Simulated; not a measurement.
# Electron–phonon scattering in LaCrGe3 (P6_3/mmc)

Wanted: the electron–phonon coupling λ, α²F(ω) and the phonon-limited resistivity of LaCrGe3 (P6_3/mmc), on meshes from cheap to dear.

Calculated with an electronic-structure code; DFT PBEsol, scalar-relativistic, plane waves, PAW; PAW set soft_1.

**Measured values to reproduce.**

“Enhancement of the Curie temperature in single crystalline ferromagnetic LaCrGe3 by electron irradiation-induced disorder” (2024, arxiv:2405.04429) reports for LaCrGe3, by four-probe resistivity (flux-grown single crystals, average over 9 samples): c-axis resistivity at 300 K (current along c, pristine) 141 ± 12 μΩ cm.

### 1. Starting point

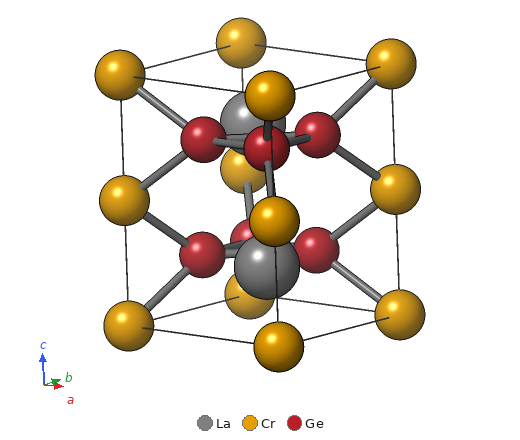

The cell as given, slightly off an axis (lanthanum grey, chromium orange, germanium red). Bonds to atoms that aren't drawn are left out. Some periodic images of atoms are drawn too.

### 2. Relaxing cell and atoms

The structure is brought to rest under this functional.

Input file input.yaml:

```yaml
crystal:
  lattice:
    - [6.2004, 0.0, 0.0]
    - [-3.1002, 5.3697039136, 0.0]
    - [0.0, 0.0, 5.766]
  atoms:
    - { symbol: La, position: [0.3333333333, 0.6666666667, 0.75] }
    - { symbol: La, position: [0.6666666667, 0.3333333333, 0.25] }
    - { symbol: Cr, position: [0.0, 0.0, 0.0], spin: 1.66 }
    - { symbol: Cr, position: [0.0, 0.0, 0.5], spin: 1.66 }
    - { symbol: Ge, position: [0.19335, 0.3867, 0.25] }
    - { symbol: Ge, position: [0.80665, 0.19335, 0.75] }
    - { symbol: Ge, position: [0.6133, 0.80665, 0.25] }
    - { symbol: Ge, position: [0.80665, 0.6133, 0.75] }
    - { symbol: Ge, position: [0.19335, 0.80665, 0.25] }
    - { symbol: Ge, position: [0.3867, 0.19335, 0.75] }
kpoints:
  mp_grid: { grid: [6, 6, 4] }
hamiltonian:
  xc: pbesol
  pseudopotentials: { kind: paw, paw: { folder: soft_1 }, xc_functional: pbe }
scf:
  occupations: { method: gaussian, width: 0.1 }
output:
  forces: true
  stress: true
  eigenvalues: true
  populations: true
magnetization:
  spin_polarized: true
relax:
  adjacent_minimum: "off"
  f_tol: 0.005
  max_steps: 80
  cell: { stress_tol: 0.05 }
```

Command:

```console
$ dft run input.yaml --threads 8 --pin off --max-ram 20480MiB --backend cpu --events-out ev --progress --plain --runs-dir out
```

Numbers of over 12 decimals in the logs are rounded to 6 here.

The program printed:

```text
La: projections on atomic orbitals take those of the free atom [Kr 4d10] 4f0 5s2 5p6 5d1 6s2, of charge +0.00 (hamiltonian.pseudopotentials.projection_atoms); the dataset's partial waves leave at most 1.9e-5 of an orbital's norm unspanned inside its sphere
Engine: dft, aarch64-unknown-linux-gnu
Pseudopotentials: kind: paw
Pseudopotential: La, paw, valence charge 11, recommended cutoff 420 eV (normal), soft_1/La.paw
Pseudopotential: Cr, paw, valence charge 14, recommended cutoff 420 eV (normal), soft_1/Cr.paw
Pseudopotential: Ge, paw, valence charge 14, recommended cutoff 420 eV (normal), soft_1/Ge.paw
Functional definition: PBEsol
  exchange = pbesol_x
  correlation = pbesol_c
Crystal: 10 atoms, lattice volume = 191.975 Å³
Basis set: ecut = 420 eV, 3769 PW (Γ), exchange–correlation on 90×90×80 points (8 copies of the dense FFT grid, shifted against one another)
Bands: 83, of which v1, the nominal top of the filled ones, is band 67 counted from 1 (66 counted from 0)
Symmetry: 24 space group operations
Space group: P63/mmc (ITA 194), of the structure as read, at distance tolerance 5.8e-5 Å
Magnetic group: BNS 194.263 (UNI 1493), of the structure as read, at distance tolerance 5.8e-5 Å
k-points: 21 of 144
Non-local potential: La, projectors of the file, l = 0: 3, l = 1: 2, l = 2: 2, l = 3: 3
Non-local potential: Cr, projectors of the file, l = 0: 3, l = 1: 2, l = 2: 3, l = 3: 1
Non-local potential: Ge, projectors of the file, l = 0: 2, l = 1: 2, l = 2: 3, l = 3: 1
PAW form: soft (Blöchl's): semilocal exchange-correlation on the pseudo side does not see the compensation charge
PAW frozen core: La, regenerated for the run's functional, and the local potential with it (the file was generated under x = pbe(κ = 0.804, μ = 0.219515), c = pbe(β = 0.066725))
PAW frozen core: Cr, regenerated for the run's functional, and the local potential with it (the file was generated under x = pbe(κ = 0.804, μ = 0.219515), c = pbe(β = 0.066725))
PAW frozen core: Ge, regenerated for the run's functional, and the local potential with it (the file was generated under x = pbe(κ = 0.804, μ = 0.219515), c = pbe(β = 0.066725))
PAW one-centre angular grid: La, 590 points (default); XC on 64 Gauss nodes
PAW one-centre angular grid: Cr, 590 points (default); XC on 64 Gauss nodes
PAW one-centre angular grid: Ge, 590 points (default); XC on 64 Gauss nodes
Initial density: superposition of atomic densities (chi_scale 0.1, normalization cell, long waves kept (reshape's long-wave potential 0.00 eV rms))
Starting moments: Σ|m| = 3.32 μB on 2 of 10 sites
Initial wavefunctions: pseudopotential atomic-orbital guess
Functional: x = pbesol(κ = 0.804, μ = 0.123457), c = pbesol(β = 0.046)
SCF iter   1: F=—  HF=-44529.591710 eV  |F-HF|=—  |Δ(HF+E_count)|=         —  Δρ=1.36e-1 (↑1.36e-1 ↓7.35e-2)  dr2=1.44e2  dr2_m=1.84e0  M=1.405 μB ∫|m|=1.557 μB  β_m=0.30  ethr=3.10e-3  ⟨swp⟩=5.8  Hψ=11384  notcnv=0
Mixer restart at iter 1: flushing history
preconditioner: auto → Kerker (q_TF=auto, 2.570 Å⁻¹)  [metal: Δε(μ)=0.015 eV  Ē_g=16.445 eV  σ=0.100 eV  W_gap=0.08  n_scr=58 (ndim 8)  ℏωp=28.6 eV  f_vac=0.000  D(μ)=5.29/eV (n_scr^D=28)]
spin=Collinear: Kerker preconditioning applied to the charge; magnetization (m = ρ↑ − ρ↓) channel mixes plain (no charge-response kernel on spin).
SCF iter   2: F=—  HF=-44546.005342 eV  |F-HF|=—  |Δ(HF+E_count)|=    1.64e1  Δρ=2.04e-2 (↑2.04e-2 ↓1.60e-2)  dr2=2.06e0  dr2_m=9.85e-2  M=2.313 μB ∫|m|=2.783 μB  β_m=0.30  ethr=3.10e-3  ⟨swp⟩=6.4  Hψ=11093  notcnv=0  defer=350
SCF iter   3: F=—  HF=-44546.114246 eV  |F-HF|=—  |Δ(HF+E_count)|=   1.09e-1  Δρ=1.52e-2 (↑1.52e-2 ↓1.16e-2)  dr2=9.26e-1  dr2_m=6.43e-2  M=2.342 μB ∫|m|=2.828 μB  β_m=0.59  ethr=1.54e-3  ⟨swp⟩=2.5  Hψ=4732  notcnv=0  defer=355
SCF iter   4: F=—  HF=-44546.845109 eV  |F-HF|=—  |Δ(HF+E_count)|=   7.31e-1  Δρ=1.27e-2 (↑1.27e-2 ↓6.58e-3)  dr2=6.17e-1  dr2_m=3.40e-2  M=2.418 μB ∫|m|=3.016 μB  β_m=0.60  ethr=6.91e-4  ⟨swp⟩=3.2  Hψ=6625  notcnv=0  defer=358
SCF iter   5: F=—  HF=-44547.247491 eV  |F-HF|=—  |Δ(HF+E_count)|=   4.02e-1  Δρ=7.29e-3 (↑7.29e-3 ↓2.28e-3)  dr2=3.01e-1  dr2_m=1.56e-2  M=2.422 μB ∫|m|=3.158 μB  β_m=0.66  ethr=4.60e-4  ⟨swp⟩=3.8  Hψ=6904  notcnv=0  defer=355
SCF iter   6: F=—  HF=-44547.316131 eV  |F-HF|=—  |Δ(HF+E_count)|=   6.86e-2  Δρ=3.42e-3 (↑3.42e-3 ↓1.72e-3)  dr2=4.44e-2  dr2_m=1.02e-2  M=2.450 μB ∫|m|=3.332 μB  β_m=0.83  ethr=2.25e-4  ⟨swp⟩=3.3  Hψ=5090  notcnv=0  defer=365
SCF iter   7: F=—  HF=-44547.341720 eV  |F-HF|=—  |Δ(HF+E_count)|=         —  Δρ=4.05e-3 (↑3.76e-3 ↓4.05e-3)  dr2=3.85e-3  dr2_m=2.63e-2  M=2.645 μB ∫|m|=3.779 μB  β_m=0.83  ethr=3.31e-5  ⟨swp⟩=3.9  Hψ=6986  notcnv=0  defer=366
Mixer restart at iter 7: flushing history
SCF iter   8: F=—  HF=-44547.339807 eV  |F-HF|=—  |Δ(HF+E_count)|=   1.91e-3  Δρ=1.86e-3 (↑1.83e-3 ↓1.86e-3)  dr2=1.22e-3  dr2_m=5.84e-3  M=2.676 μB ∫|m|=3.882 μB  β_m=0.91  ethr=2.87e-6  ⟨swp⟩=2.5  Hψ=6257  notcnv=0  defer=365
SCF iter   9: F=—  HF=-44547.341838 eV  |F-HF|=—  |Δ(HF+E_count)|=   2.03e-3  Δρ=7.83e-4 (↑7.83e-4 ↓6.56e-4)  dr2=1.05e-3  dr2_m=5.86e-4  M=2.700 μB ∫|m|=3.966 μB  β_m=0.75  ethr=9.07e-7  ⟨swp⟩=3.0  Hψ=6340  notcnv=0  defer=365
SCF iter  10: F=—  HF=-44547.338782 eV  |F-HF|=—  |Δ(HF+E_count)|=   3.06e-3  Δρ=1.60e-4 (↑1.60e-4 ↓6.74e-5)  dr2=5.08e-5  dr2_m=1.60e-5  M=2.707 μB ∫|m|=3.994 μB  β_m=0.87  ethr=7.82e-7  ⟨swp⟩=2.0  Hψ=5892  notcnv=0  defer=365
SCF iter  11: F=—  HF=-44547.338821 eV  |F-HF|=—  |Δ(HF+E_count)|=   3.93e-5  Δρ=5.88e-5 (↑3.47e-5 ↓5.88e-5)  dr2=8.00e-6  dr2_m=7.87e-7  M=2.708 μB ∫|m|=4.005 μB  β_m=0.83  ethr=3.79e-8  ⟨swp⟩=2.5  Hψ=6509  notcnv=0  defer=365
SCF iter  12: F=—  HF=-44547.338822 eV  |F-HF|=—  |Δ(HF+E_count)|=   1.56e-6  Δρ=4.00e-5 (↑4.00e-5 ↓7.78e-6)  dr2=4.82e-6  dr2_m=6.04e-7  M=2.709 μB ∫|m|=4.006 μB  β_m=0.76  ethr=5.97e-9  ⟨swp⟩=2.9  Hψ=6504  notcnv=0  defer=365
SCF iter  13: F=—  HF=-44547.338822 eV  |F-HF|=—  |Δ(HF+E_count)|=   5.58e-7  Δρ=1.02e-5 (↑4.73e-6 ↓1.02e-5)  dr2=6.32e-7  dr2_m=2.58e-8  M=2.709 μB ∫|m|=4.007 μB  β_m=0.77  ethr=3.60e-9  ⟨swp⟩=2.4  Hψ=5500  notcnv=0  defer=365
SCF iter  14: F=—  HF=-44547.338822 eV  |F-HF|=—  |Δ(HF+E_count)|=   9.53e-8  Δρ=7.28e-6 (↑7.28e-6 ↓6.14e-6)  dr2=5.77e-7  dr2_m=1.34e-9  M=2.709 μB ∫|m|=4.007 μB  β_m=0.88  ethr=4.72e-10  ⟨swp⟩=1.9  Hψ=3852  notcnv=0  defer=365
SCF iter  15: F=—  HF=-44547.338822 eV  |F-HF|=—  |Δ(HF+E_count)|=   2.25e-8  Δρ=2.03e-6 (↑2.03e-6 ↓9.43e-7)  dr2=2.38e-8  dr2_m=7.09e-10  M=2.709 μB ∫|m|=4.007 μB  β_m=0.90  ethr=4.31e-10  ⟨swp⟩=2.0  Hψ=4087  notcnv=0  defer=365
[...]
SCF iter   1: F=—  HF=-44547.476450 eV  |F-HF|=—  |Δ(HF+E_count)|=         —  Δρ=2.66e-5 (↑2.66e-5 ↓2.16e-5)  dr2=5.25e-6  dr2_m=4.54e-8  M=2.443 μB ∫|m|=3.499 μB  β_m=0.65  ethr=1.17e-7  ⟨swp⟩=4.0  Hψ=23922  notcnv=0
preconditioner: auto → Kerker (q_TF=auto, 2.486 Å⁻¹)  [metal: Δε(μ)=0.057 eV  Ē_g=17.847 eV  σ=0.100 eV  W_gap=0.31  n_scr=46 (ndim 8)  ℏωp=29.2 eV  f_vac=0.000  D(μ)=3.62/eV (n_scr^D=20)]
spin=Collinear: Kerker preconditioning applied to the charge; magnetization (m = ρ↑ − ρ↓) channel mixes plain (no charge-response kernel on spin).
SCF iter   2: F=—  HF=-44547.476467 eV  |F-HF|=—  |Δ(HF+E_count)|=   1.61e-5  Δρ=1.05e-5 (↑1.03e-5 ↓1.05e-5)  dr2=1.10e-6  dr2_m=4.11e-9  M=2.443 μB ∫|m|=3.499 μB  β_m=0.52  ethr=3.92e-9  ⟨swp⟩=2.0  Hψ=6053  notcnv=0
SCF iter   3: F=—  HF=-44547.476467 eV  |F-HF|=—  |Δ(HF+E_count)|=   2.83e-7  Δρ=4.03e-6 (↑3.50e-6 ↓4.03e-6)  dr2=8.97e-8  dr2_m=1.86e-9  M=2.443 μB ∫|m|=3.499 μB  β_m=0.57  ethr=8.21e-10  ⟨swp⟩=2.0  Hψ=6111  notcnv=0
SCF iter   4: F=—  HF=-44547.476468 eV  |F-HF|=—  |Δ(HF+E_count)|=   7.60e-7  Δρ=3.98e-6 (↑3.14e-6 ↓3.98e-6)  dr2=1.63e-7  dr2_m=4.66e-10  M=2.443 μB ∫|m|=3.499 μB  β_m=0.57  ethr=6.69e-11  ⟨swp⟩=2.0  Hψ=6314  notcnv=0
SCF iter   5: F=—  HF=-44547.476468 eV  |F-HF|=—  |Δ(HF+E_count)|=   7.00e-7  Δρ=2.58e-6 (↑2.54e-6 ↓2.58e-6)  dr2=1.55e-7  dr2_m=1.13e-10  M=2.443 μB ∫|m|=3.499 μB  β_m=0.78  ethr=6.69e-11  ⟨swp⟩=2.4  Hψ=6280  notcnv=0
SCF iter   6: F=—  HF=-44547.476469 eV  |F-HF|=—  |Δ(HF+E_count)|=   3.24e-7  Δρ=2.23e-6 (↑1.39e-6 ↓2.23e-6)  dr2=1.95e-8  dr2_m=4.93e-10  M=2.443 μB ∫|m|=3.499 μB  β_m=0.75  ethr=6.69e-11  ⟨swp⟩=3.0  Hψ=6828  notcnv=0
SCF iter   7: F=—  HF=-44547.476469 eV  |F-HF|=—  |Δ(HF+E_count)|=  6.48e-10  Δρ=1.42e-6 (↑1.42e-6 ↓5.72e-7)  dr2=1.13e-8  dr2_m=3.27e-10  M=2.443 μB ∫|m|=3.499 μB  β_m=0.76  ethr=1.46e-11  ⟨swp⟩=3.0  Hψ=6721  notcnv=0
SCF iter   8: F=—  HF=-44547.476469 eV  |F-HF|=—  |Δ(HF+E_count)|=   2.05e-8  Δρ=6.37e-7 (↑6.37e-7 ↓2.52e-7)  dr2=2.26e-9  dr2_m=6.81e-11  M=2.443 μB ∫|m|=3.499 μB  β_m=0.88  ethr=8.45e-12  ⟨swp⟩=2.1  Hψ=4327  notcnv=0
SCF iter   9: F=—  HF=-44547.476469 eV  |F-HF|=—  |Δ(HF+E_count)|=   3.54e-9  Δρ=5.61e-8 (↑5.61e-8 ↓3.14e-8)  dr2=9.09e-12  dr2_m=2.38e-12  M=2.443 μB ∫|m|=3.499 μB  β_m=0.91  ethr=1.69e-12  ⟨swp⟩=2.8  Hψ=6482  notcnv=0
SCF iter  10: F=—  HF=-44547.476469 eV  |F-HF|=—  |Δ(HF+E_count)|=  2.18e-11  Δρ=2.98e-8 (↑2.98e-8 ↓9.97e-9)  dr2=4.76e-12  dr2_m=1.89e-13  M=2.443 μB ∫|m|=3.499 μB  β_m=0.95  ethr=1.00e-12  ⟨swp⟩=1.0  Hψ=3486  notcnv=0
SCF iter  11: F=-44547.476469 eV  HF=-44547.476469 eV  |F-HF|=1.46e-11  |Δ(HF+E_count)|=  1.46e-11  Δρ=2.02e-8 (↑2.02e-8 ↓1.57e-8)  dr2=4.63e-12  dr2_m=1.02e-14  M=2.443 μB ∫|m|=3.499 μB  ethr=1.00e-12  ⟨swp⟩=3.1  Hψ=10862  notcnv=0
SCF 6 converged in 11 iterations: F = -44547.476469 eV  dr2 = 4.63e-12
relax step   6: F+E_penalty+E_count = -44547.47646865 eV  Δ(F+E_penalty+E_count) = +1.620e-3 eV  max|allowed force component| = 6.974e-4 eV/Å  Δτ_max = 0.0000 Å  P = +0.003 GPa  Ω = 183.746 Å³  stress off target by 6.92e-3 GPa  SCF on the basis re-selected at this cell (its energy is not comparable with the rows above)  (11 SCF iters)
basis re-selected at this cell: Δ(F+E_penalty+E_count) = +1.620e-3 eV, ΔP = +0.001 GPa vs the last step (what re-selecting the basis moved, of the pressure what is left beyond the Pulay correction that the steps carried, after the strain that the cell walked since its last selection, with what the two solves' SCF thresholds leave and, on support functions, any second-order correction that the steps lacked; it is no m [...]
SCF converged after 11 iterations
Magnetization: 2.4435 μB (68.2217 up, 65.7783 down)
Absolute magnetization: 3.4945 μB (∫|ρ↑−ρ↓|, with the PAW one-centre terms)
Spin contamination: 0.1913 ħ² per cell (⟨S²⟩ above its minimum at these occupations)
Per-site moments (μB) at R_I (Å): [(-0.048081, 1.267455), (-0.048081, 1.267455), (1.326728, 1.019941), (1.326728, 1.019941), (-0.026705, 1.019941), (-0.026705, 1.019941), (-0.026705, 1.019941), (-0.026705, 1.019941), (-0.026705, 1.019941), (-0.026705, 1.019941)]
Free energy (F): -44547.476469 eV
Harris-Foulkes:  -44547.476469 eV  (|F-HF|=1.46e-11)
Internal energy: -44547.458346 eV  (E = F + TS)
E sigma→0 (E₀):  -44547.467407 eV
Entropy (-TS):   -0.018123 eV (-1.812 meV/atom)
Fermi energy:    13.885750 eV
--- Per-component energies (eV) ---
  E_band       = -916.815277
  E_kinetic    = 1548.844175
  E_local      = -15830.448712  (includes V_loc(G=0)·N_el)
  E_nonlocal   = 1584.357234
  E_hartree    = 7602.368797
  E_xc         = -948.700753
  E_vxc        = -985.349090  (∫ρ·V_xc dr)
  E_paw        = -24875.725178  (= ΣΔE_a)
  E_vpaw       = -2438.958062  (= ΣTr[D̂ρ^β])
  E_aug_tail   = 0.001748  (compensation charges beyond the density's cutoff)
  E_ewald      = -13634.321356
  E_core_change = 6.165699  (= ΣΔE_core)
  E_smearing   = -0.018123  (= −TS)
  E_closure    = -0.000000  (closes the sum)
  Σ components = -44547.476469   (vs F -44547.476469, Δ=0.00e0)
--- Forces (eV/Å), atoms counted from 1 ---
  atom   1  La     0.00000000    -0.00000000    -0.00000000
  atom   2  La     0.00000000     0.00000000     0.00000000
  atom   3  Cr    -0.00000000    -0.00000000     0.00000000
  atom   4  Cr    -0.00000000     0.00000000    -0.00000000
  atom   5  Ge    -0.00000000     0.00069742     0.00000000
  atom   6  Ge    -0.00060398     0.00034871     0.00000000
  atom   7  Ge    -0.00060398    -0.00034871    -0.00000000
  atom   8  Ge     0.00000000    -0.00069742    -0.00000000
  atom   9  Ge     0.00060398    -0.00034871     0.00000000
  atom  10  Ge     0.00060398     0.00034871     0.00000000
  max |Σ_I F_I| component: 1.16e-17 eV/Å
--- Stress (GPa, compression-positive) ---
        0.006922      -0.000000       0.000000
       -0.000000       0.006922       0.000000
        0.000000       0.000000      -0.005478
  P = ⅓ Tr σ = 0.0028 GPa (0.028 kbar)
--- Band table (eV; the first three rows and the last of 42) ---
  k-point 0 ↑: bands = [... 63 lower, 12.1333, 12.9259, 12.9259, 13.4403, 13.4403, 14.2395, 14.2395, 14.3741, ... 12 higher]
  k-point 1 ↑: bands = [... 63 lower, 12.4159, 13.1679, 13.2428, 13.2428, 13.5522, 13.5522, 14.3927, 14.5265, ... 12 higher]
  k-point 2 ↑: bands = [... 63 lower, 12.2885, 13.4664, 13.4664, 13.5695, 13.5695, 13.5695, 13.5695, 15.3827, ... 12 higher]
  k-point 20 ↓: bands = [... 63 lower, 12.3843, 13.3111, 13.3111, 13.8513, 13.8513, 14.5220, 14.5220, 15.1151, ... 12 higher]
--- Relaxed structure (5 steps of the walk, 5 accepted, 1 SCFs on fresh bases) ---
  F+E_penalty+E_count = -44547.47646865 eV   max|allowed force component| = 6.974e-4 eV/Å   (the final SCF, on the basis selected at the relaxed cell)
  cell:  # Å, volume = 183.7464 Å³
    - [6.123155, 0.0, 0.0]
    - [-3.061578, 5.302808, 0.0]
    - [0.0, 0.0, 5.658974]
  atoms:
    - { symbol: La, position: [0.333333, 0.666667, 0.75] }
    - { symbol: La, position: [0.666667, 0.333333, 0.25] }
    - { symbol: Cr, position: [0, 0, 0] }
    - { symbol: Cr, position: [0, 0, 0.5] }
    - { symbol: Ge, position: [0.191205, 0.382411, 0.25] }
    - { symbol: Ge, position: [0.808795, 0.191205, 0.75] }
    - { symbol: Ge, position: [0.617589, 0.808795, 0.25] }
    - { symbol: Ge, position: [0.808795, 0.617589, 0.75] }
    - { symbol: Ge, position: [0.191205, 0.808795, 0.25] }
    - { symbol: Ge, position: [0.382411, 0.191205, 0.75] }
--- Löwdin populations: 10 sites ---
  site symbol       q [e]    m [muB]
     0     La     10.8492    -0.1031
     1     La     10.8492    -0.1031
     2     Cr     13.7492     1.5068
     3     Cr     13.7492     1.5068
     4     Ge     14.0810    -0.0617
     5     Ge     14.0810    -0.0617
     6     Ge     14.0810    -0.0617
     7     Ge     14.0810    -0.0617
     8     Ge     14.0810    -0.0617
     9     Ge     14.0810    -0.0617
  spilling = 0.002367 (of n_electrons = 134.000000)
```

Elapsed: 71 s, on 8 threads of Arm Neoverse V1, shared host; peak memory 1.4 GiB.

The steps of the relaxation:

| step | energy less that of the first step (eV) | largest force component (eV/Å) | pressure (GPa) | volume (Å³) |
| --- | --- | --- | --- | --- |
| 1 | 0.0000 | 0.3494 | -4.15 | 191.98 |
| 2 | -0.1269 | 0.1610 | 1.25 | 181.61 |
| 3 | -0.1377 | 0.0621 | 0.03 | 183.75 |
| 4 | -0.1392 | 0.0187 | -0.02 | 183.79 |
| 5 | -0.1393 | 0.0007 | 0.00 | 183.75 |
| 6* | -0.1376 | 0.0007 | 0.00 | 183.75 |

Relaxation steps marked * repeat the geometry before them on a plane-wave basis chosen anew for their cell, so energy and pressure can jump there.

The run keeps the 24 symmetry operations that it works with, so distortions that break them were not tested.

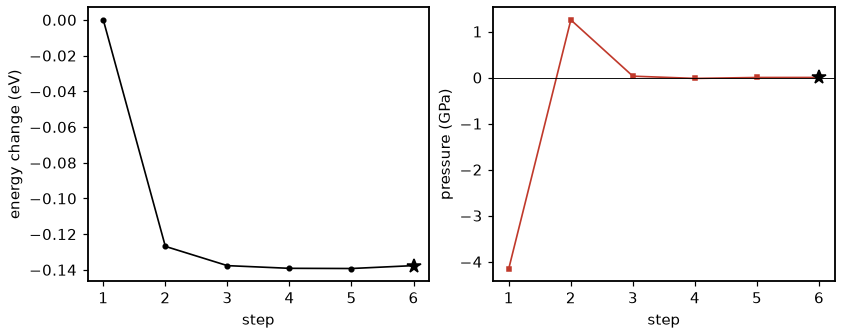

Energy and pressure along the relaxation. Stars mark steps on a basis chosen anew.

| conventional cell, symmetrised | before | after | change |
| --- | --- | --- | --- |
| a (Å) | 6.200 | 6.123 | -1.2 % |
| b (Å) | 6.200 | 6.123 | -1.2 % |
| c (Å) | 5.766 | 5.659 | -1.9 % |
| volume (Å³/atom) | 19.20 | 18.37 | -4.3 % |

The atoms that moved most (Å, as changes of fractional coordinates times the final cell):

| atom | dx | dy | dz | length |
| --- | --- | --- | --- | --- |
| Ge7 | 0.020 | 0.011 | 0.000 | 0.023 |
| Ge5 | 0.000 | -0.023 | 0.000 | 0.023 |
| Ge8 | 0.000 | 0.023 | 0.000 | 0.023 |
| Ge6 | 0.020 | -0.011 | 0.000 | 0.023 |
| Ge10 | -0.020 | -0.011 | 0.000 | 0.023 |
| Ge9 | -0.020 | 0.011 | 0.000 | 0.023 |

The relaxed structure:

```cif
data_structure
_symmetry_space_group_name_H-M 'P 1'
_symmetry_Int_Tables_number 1
_cell_length_a 6.1232
_cell_length_b 6.1232
_cell_length_c 5.6590
_cell_angle_alpha 90.000
_cell_angle_beta 90.000
_cell_angle_gamma 120.000
_cell_volume 183.75
loop_
_atom_site_label
_atom_site_type_symbol
_atom_site_fract_x
_atom_site_fract_y
_atom_site_fract_z
_atom_site_occupancy
La1 La 0.33333 0.66667 0.75000 1
La2 La 0.66667 0.33333 0.25000 1
Cr3 Cr 0.00000 0.00000 0.00000 1
Cr4 Cr 0.00000 0.00000 0.50000 1
Ge5 Ge 0.19121 0.38241 0.25000 1
Ge6 Ge 0.80879 0.19121 0.75000 1
Ge7 Ge 0.61759 0.80879 0.25000 1
Ge8 Ge 0.80879 0.61759 0.75000 1
Ge9 Ge 0.19121 0.80879 0.25000 1
Ge10 Ge 0.38241 0.19121 0.75000 1
```

This step gave:

```
magnetization          : 2.443 μB
absolute magnetization : 3.494 μB
pressure               : 0.002789 GPa
volume per atom        : 18.37 Å³/atom
metallic on mesh       : yes
gap on the k-mesh      : 0 eV
```

The largest force is now 7.0e-4 eV/Å and the largest stress component 0.0069 GPa.

(Part 1 of 4 ends here.)

[Logs are printed without paths, hosts, clocks, repeated set-up lines and the standing remarks that a program may print on its own settings, such as how far it seeks lower states.]

[Hosts, paths, dates, database ids (printed as entryN), source tags and the programs' standing remarks are cut or masked in the printed files.]
